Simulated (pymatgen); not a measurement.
# VO₂: X-ray and neutron lines compared

VO₂ (space group I4/mmm, No. 139), a = 8.427 Å and c = 3.775 Å (computed by DFT). The two patterns below are simulations from the same structure, for X-rays of 1.2398 Å and neutrons of 1.909 Å (without magnetic scattering). The axis Q = 4π sin θ/λ doesn’t depend on the wavelength, so lines of the same planes stand at the same place.

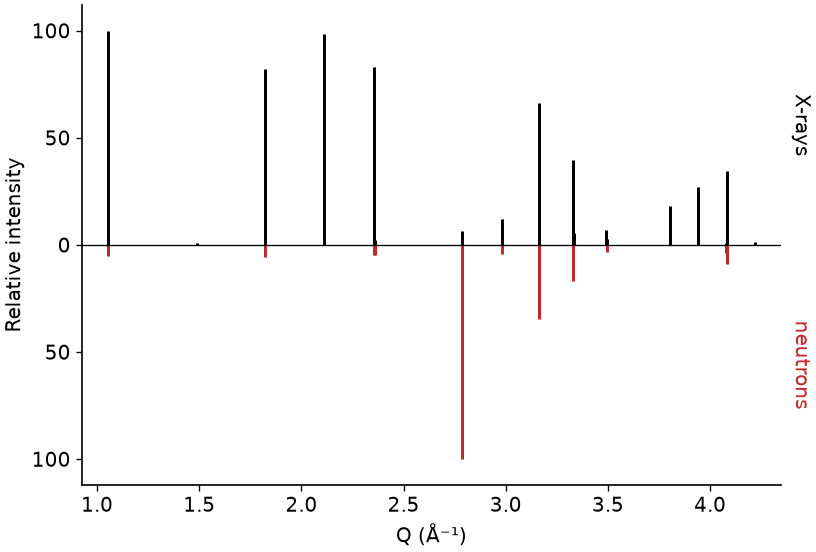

In the range that both cover, (110) (d = 5.959 Å) is the strongest line with X-rays and (301) (d = 2.253 Å) with neutrons. (301) goes from 6 % with X-rays to 100 % with neutrons. (110) goes from 100 % with X-rays to 5 % with neutrons. X-rays scatter from electrons, so V with 23 of them outweighs O with 8, and the atoms' scattering falls off towards high Q. Neutrons scatter from nuclei, without such a fall-off, and with scattering lengths that have nothing to do with the number of electrons: −0.4 fm for V and 5.8 fm for O. The negative sign of V means a phase opposite to that of the other nuclei. Both patterns are scaled to their strongest line in the range shown; lines under about 2 % are missing. The run says nothing on whether this crystal structure is the stable one.

Wall times of the underlying runs (pymatgen, VO2), all on 1 thread of Arm Neoverse V2, shared host:

| run | wall time |
| --- | --- |
| X-ray powder pattern | 1.2 s |
| neutron powder pattern | 1.2 s |
